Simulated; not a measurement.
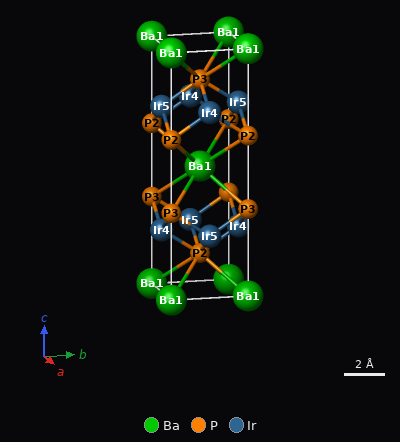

The input geometry (ball-and-stick view of the cell 2 times as large as that of the calculation, set on its symmetry axes, seen slightly off an axis; atoms are numbered from 1 in the order of the input). Near neighbours in the crystal (not all of them lie inside the picture): Ba has 8 P at 3.39 Å; P has 4 Ba at 3.39 Å and 4 Ir at 2.38 Å; Ir has 4 P at 2.38 Å.

# Run report: BaIr2P2, single-point calculation

BaIr2P2 (I4/mmm, 5 atoms in the cell), computed with DFT, PBE, plane waves, PAW, no spin polarisation.

The structure derives from a Materials Project entry. Figures and captions count atoms from 1; the log counts them from 0 in places.

## Input file
```yaml
crystal:
  lattice:
    - [-1.9916615549, 1.9916615549, 6.3720893845]
    - [1.9916615549, -1.9916615549, 6.3720893845]
    - [1.9916615549, 1.9916615549, -6.3720893845]
  atoms:
    - { symbol: Ba, position: [0.0, 0.0, 0.0] }
    - { symbol: P, position: [0.6483870588, 0.6483870588, 0.0] }
    - { symbol: P, position: [0.3516129412, 0.3516129412, 0.0] }
    - { symbol: Ir, position: [0.25, 0.75, 0.5] }
    - { symbol: Ir, position: [0.75, 0.25, 0.5] }
basis:
  ecutwfc: 420
kpoints:
  mp_grid: { grid: [6, 6, 6] }
  band_path:
    path:
      - [[0.0, 0.0, 0.0], [0.0, 0.0, 0.5], [0.25, 0.25, 0.25], [0.0, 0.5, 0.0], [0.0, 0.0, 0.0], [0.5, 0.5, -0.5], [0.27442347, 0.72557653, -0.27442347]]
      - [[-0.27442347, 0.27442347, 0.27442347], [0.0, 0.0, 0.0]]
      - [[0.0, 0.0, 0.5], [-0.04884694, 0.04884694, 0.5]]
      - [[0.5, 0.5, -0.04884694], [0.5, 0.5, -0.5]]
    npoints: 14
hamiltonian:
  xc: pbe
scf:
  occupations: { method: fermi_dirac, width: 0.15 }
  n_extra_bands: 12
output:
  forces: true
  stress: true
  eigenvalues: true
  populations: true
  dos: { projected: true, de: 0.02, nscf_kmesh: { grid: [9, 9, 9] } }
  bader: true
  write_density: true
  write_potential: true
  elf: true
  volumetric_format: npy
```

Run on 1 thread of Arm Neoverse V1, 24 GiB of memory available, shared host.

Command:
```bash
dft run input.yaml --threads 1 --pin off --max-ram 2560MiB --backend cpu --events-out ev --progress --plain --runs-dir out
```

## Log
```
basis.fft_grid_basis auto: the FFT boxes are laid along the combinations [[1, -1, 0], [0, 1, 0], [1, 0, 1]] of the cell's own vectors, 5.633, 6.967 and 3.983 Å long. The dense box has 40×48×27 points. Along the cell's own vectors, as sized, it would have 48×48×48, 2.13 times as many. Of the 16 symmetry operations that the crystal satisfies within crystal.symmetry.tolerance (time reversal apart; of a slab, those that keep its plane) the dense box along the cell's own vectors carries 16, and the one as laid loses 14 of those. basis.fft_grid_basis: typed keeps the cell's own vectors: state it where this run's energies or levels are differenced outside the engine with another run's, or held beside a run that keeps those vectors. Those combinations have planes normal to reciprocal vector 3, as the cell's own vectors have. Each planar average written beside output.write_density, output.write_potential has a row for each plane of the box: 27. The volumetric files lie along those combinations, not along the cell's own vectors: a cube or XSF file states them, and fields.json those of NumPy files.
scf.n_extra_bands = 12 over 27 filled bands (N_el = 54.0): the run solves 39 bands
Engine: dft, aarch64-unknown-linux-gnu
Pseudopotentials: kind: paw
Pseudopotential: Ba, paw, valence charge 10, recommended cutoff 420 eV (normal), Ba.paw
Pseudopotential: P, paw, valence charge 5, recommended cutoff 420 eV (normal), P.paw
Pseudopotential: Ir, paw, valence charge 17, recommended cutoff 420 eV (normal), Ir.paw
Functional definition: PBE
  parameter kappa = 0.804
  parameter beta = 0.06672455060314922
  exchange = pbe_x(kappa = kappa, mu = beta*pi^2/3)
  correlation = pbe_c(beta = beta)
Crystal: 5 atoms, lattice volume = 101.105 Å³
Basis set: ecut = 420 eV, 1977 PW (Γ), FFT grids on a1−a2, a2, a1+a3, exchange–correlation on 80×96×54 points (8 copies of the dense FFT grid, shifted against one another)
Bands: 39, of which v1, the nominal top of the filled ones, is band 27 counted from 1 (26 counted from 0)
Symmetry: 16 space group operations
Space group: I4/mmm (ITA 139), of the structure as read, at distance tolerance 4.7e-5 Å
k-points: 30 of 216
Non-local potential: Ba, projectors of the file, l = 0: 3, l = 1: 2, l = 2: 2, l = 3: 2
Non-local potential: P, projectors of the file, l = 0: 2, l = 1: 2, l = 2: 2
Non-local potential: Ir, projectors of the file, l = 0: 3, l = 1: 2, l = 2: 2, l = 3: 1
PAW form: soft (Blöchl's): semilocal exchange-correlation on the pseudo side does not see the compensation charge
PAW one-centre angular grid: Ba, 194 points (default); XC on 64 Gauss nodes
PAW one-centre angular grid: P, 110 points (default); XC on 64 Gauss nodes
PAW one-centre angular grid: Ir, 590 points (default); XC on 64 Gauss nodes
Initial density: superposition of atomic densities (neutral atoms: chi_scale 0, normalization atom), corrected by the library's trained network
Initial wavefunctions: pseudopotential atomic-orbital guess
Functional: x = pbe(κ = 0.804, μ = 0.2195149727645171), c = pbe(β = 0.06672455060314922)
SCF iter   1: F=—  HF=-31335.921230 eV  |F-HF|=—  |Δ(HF+E_count)|=         —  Δρ=2.28e-3  dr2=3.01e-3  ethr=1.77e-3  ⟨swp⟩=10.9  Hψ=6657  notcnv=0  defer=16
preconditioner: auto → Kerker (q_TF=auto, 2.458 Å⁻¹)  [metal: Δε(μ)=0.125 eV  Ē_g=10.285 eV  σ=0.150 eV  W_gap=0.20  n_scr=32 (ndim 8)  ℏωp=22.2 eV  f_vac=0.000  D(μ)=2.52/eV (n_scr^D=12)]
SCF iter   2: F=—  HF=-31335.922232 eV  |F-HF|=—  |Δ(HF+E_count)|=   1.00e-3  Δρ=1.21e-3  dr2=6.06e-4  ethr=5.57e-6  ⟨swp⟩=2.4  Hψ=2340  notcnv=0  defer=11
SCF iter   3: F=—  HF=-31335.922519 eV  |F-HF|=—  |Δ(HF+E_count)|=   2.87e-4  Δρ=5.33e-4  dr2=1.61e-4  ethr=1.12e-6  ⟨swp⟩=1.8  Hψ=1352  notcnv=0  defer=11
SCF iter   4: F=—  HF=-31335.922625 eV  |F-HF|=—  |Δ(HF+E_count)|=   1.06e-4  Δρ=7.55e-5  dr2=1.42e-5  ethr=2.97e-7  ⟨swp⟩=2.0  Hψ=1625  notcnv=0  defer=11
SCF iter   5: F=—  HF=-31335.922621 eV  |F-HF|=—  |Δ(HF+E_count)|=   4.66e-6  Δρ=2.96e-5  dr2=1.67e-6  ethr=2.62e-8  ⟨swp⟩=2.0  Hψ=1815  notcnv=0  defer=11
SCF iter   6: F=—  HF=-31335.922621 eV  |F-HF|=—  |Δ(HF+E_count)|=   6.67e-8  Δρ=7.65e-6  dr2=1.65e-7  ethr=3.10e-9  ⟨swp⟩=2.1  Hψ=1612  notcnv=0  defer=11
SCF iter   7: F=-31335.922621 eV  HF=-31335.922621 eV  |F-HF|=6.75e-8  |Δ(HF+E_count)|=   1.67e-8  Δρ=4.71e-6  dr2=7.97e-8  ethr=1.85e-10  ⟨swp⟩=15.9  Hψ=9612  notcnv=0
SCF 1 converged in 7 iterations: F = -31335.922621 eV  dr2 = 7.97e-8
  greatest PAW one-centre occupation: 1.000 electrons in one spin orbital (limit 2), on the Ir atom at site 4 (counted from 0), in its partial waves of l = 0
NSCF: frozen V_eff on 130 k-points
NSCF: frozen V_eff on 75 k-points
SCF converged after 7 iterations
Free energy (F): -31335.922621 eV
Harris-Foulkes:  -31335.922621 eV  (|F-HF|=6.75e-8)
Internal energy: -31335.739392 eV  (E = F + TS)
E sigma→0 (E₀):  -31335.831006 eV
Entropy (-TS):   -0.183228 eV (-36.646 meV/atom)
Fermi energy:    14.318966 eV
--- Per-component energies (eV) ---
  E_band       = -485.539329
  E_kinetic    = 1563.391258
  E_local      = -5561.262915  (includes V_loc(G=0)·N_el)
  E_nonlocal   = 268.276858
  E_hartree    = 2310.753124
  E_xc         = -830.373600
  E_vxc        = -861.935037  (∫ρ·V_xc dr)
  E_paw        = -24811.859885  (= ΣΔE_a)
  E_vpaw       = -515.537034  (= ΣTr[D̂ρ^β])
  E_aug_tail   = 0.000137  (compensation charges beyond the density's cutoff)
  E_ewald      = -4274.664369
  E_smearing   = -0.183228  (= −TS)
  E_closure    = 0.000000  (closes the sum)
  Σ components = -31335.922621   (vs F -31335.922621, Δ=0.00e0)
--- Forces (eV/Å), atoms counted from 1 ---
  atom   1  Ba    -0.00000000    -0.00000000    -0.00000000
  atom   2  P      0.00000000     0.00000000     0.00029669
  atom   3  P     -0.00000000     0.00000000    -0.00029669
  atom   4  Ir     0.00000000    -0.00000000    -0.00000000
  atom   5  Ir    -0.00000000    -0.00000000     0.00000000
  max |Σ_I F_I| component: 1.73e-18 eV/Å
--- Stress (GPa, compression-positive) ---
        0.007191       0.000000      -0.000000
        0.000000       0.007191      -0.000000
       -0.000000       0.000000      -0.001105
  P = ⅓ Tr σ = 0.0044 GPa (0.044 kbar)
--- Band table (eV; the first three rows and the last of 30) ---
  k-point 0: bands = ["-78.4929", "-78.4658", "-35.6324", "-35.6324", "-35.3654", "-35.3654", "-35.2733", "-35.2118", "-13.8630", "0.5584", "0.8661", "1.1476", "1.1476", "2.7229", "7.3285", "8.0873", "8.0873", "8.2513", "8.4150", "10.0775", "10.0775", "11.5454", "11.8531", "13.0155", "13.3292", "13.3292", "14.4690", "14.8695", "15.8558", "15.9506", "16.7083", "16.7083", "17.9358", "18.4398", "19.0956", "19.0956", "19.2995", "20.4053", "21.1311"]
  k-point 1: bands = ["-78.4895", "-78.4692", "-35.6413", "-35.5600", "-35.4422", "-35.3588", "-35.2654", "-35.2193", "-13.8328", "0.6228", "0.6954", "0.9793", "1.6593", "2.7192", "7.3019", "8.1374", "8.4844", "8.4923", "8.8396", "9.0401", "10.2008", "11.4724", "11.9235", "12.3242", "12.3850", "12.4773", "14.5722", "14.9559", "15.2537", "16.0745", "16.9477", "17.2914", "18.3463", "18.4019", "18.4557", "19.0316", "19.8307", "19.8449", "20.6507"]
  k-point 2: bands = ["-78.4827", "-78.4760", "-35.6591", "-35.5934", "-35.4132", "-35.3455", "-35.2496", "-35.2342", "-13.7732", "0.4741", "0.6655", "0.9312", "2.4161", "2.7444", "6.6633", "7.2381", "9.0434", "9.2106", "9.2960", "9.9665", "10.3145", "10.4812", "11.0889", "11.3419", "11.6511", "12.1979", "14.0109", "14.2980", "15.0370", "15.2091", "17.2452", "18.1618", "18.3565", "18.3627", "18.6220", "19.0159", "21.2064", "21.2432", "21.3618"]
  k-point 29: bands = ["-78.4929", "-78.4658", "-35.6324", "-35.6324", "-35.3654", "-35.3654", "-35.2733", "-35.2119", "-13.8620", "-0.0011", "1.1538", "1.1538", "1.9091", "2.3041", "7.4441", "7.9740", "7.9740", "8.0854", "8.2524", "10.1417", "10.1417", "11.3145", "12.9315", "13.0316", "13.2456", "13.6477", "13.6477", "14.8695", "15.4229", "16.6201", "16.6201", "18.0761", "18.1087", "18.3355", "19.0844", "19.2893", "19.2893", "19.4066", "19.5483"]
--- Löwdin populations: 5 sites ---
  site symbol       q [e]
     0     Ba      8.3895
     1      P      5.4804
     2      P      5.4804
     3     Ir     16.7777
     4     Ir     16.7777
  spilling = 0.020264 (of n_electrons = 54.000000)
--- Bader charges: 5 sites ---
  site symbol  charge [e]  shift [e]
     0     Ba      1.2443     0.0000
     1      P     -0.2803     0.0013
     2      P     -0.2803     0.0013
     3     Ir     -0.3418     0.0013
     4     Ir     -0.3418     0.0013
  estimated error of the sums over rays = 6.5e-4 e
```

## File bader_charges.tsv
```
# site	symbol	x_ang	y_ang	z_ang	partial_charge_e	electrons	volume_ang3	relative_density_drop	shared_charge_e	partial_wave_shift_e
# quadrature_error_electrons = 6.5e-4
0	Ba	0.0000	0.0000	0.0000	1.24428	54.75572	26.01	-	1.24428	0.00000
1	P	0.0000	0.0000	8.2632	-0.28035	15.28035	18.54	-	-0.28035	0.00134
2	P	0.0000	0.0000	4.4810	-0.28034	15.28034	18.54	-	-0.28034	0.00134
3	Ir	1.9917	0.0000	3.1860	-0.34179	77.34179	19.01	-	-0.34179	0.00134
4	Ir	0.0000	1.9917	3.1860	-0.34181	77.34181	19.01	-	-0.34181	0.00134
```

## Summary

```json
{"quantity": "outcome", "value": "converged"}
{"quantity": "space group (tolerance 0.01 Å)", "value": "I4/mmm (139)"}
{"quantity": "electrons treated", "value": "54"}
{"quantity": "free energy", "value": "−31335.9226 eV"}
{"quantity": "Fermi energy", "value": "14.319 eV"}
{"quantity": "gap on the k-point mesh", "value": "none (metallic)"}
{"quantity": "pressure", "value": "0.00 GPa"}
{"quantity": "largest force (length of the vector)", "value": "under 0.001 eV/Å"}
{"quantity": "wall time", "value": "78 s"}
{"quantity": "peak memory", "value": "0.53 GiB"}
```

These settings are looser than, or depart from, a standard set-up, so the numbers are not reference values for this system. Results for this metal are sensitive to the k-point mesh. Spin–orbit coupling is left out, which matters for Ir.
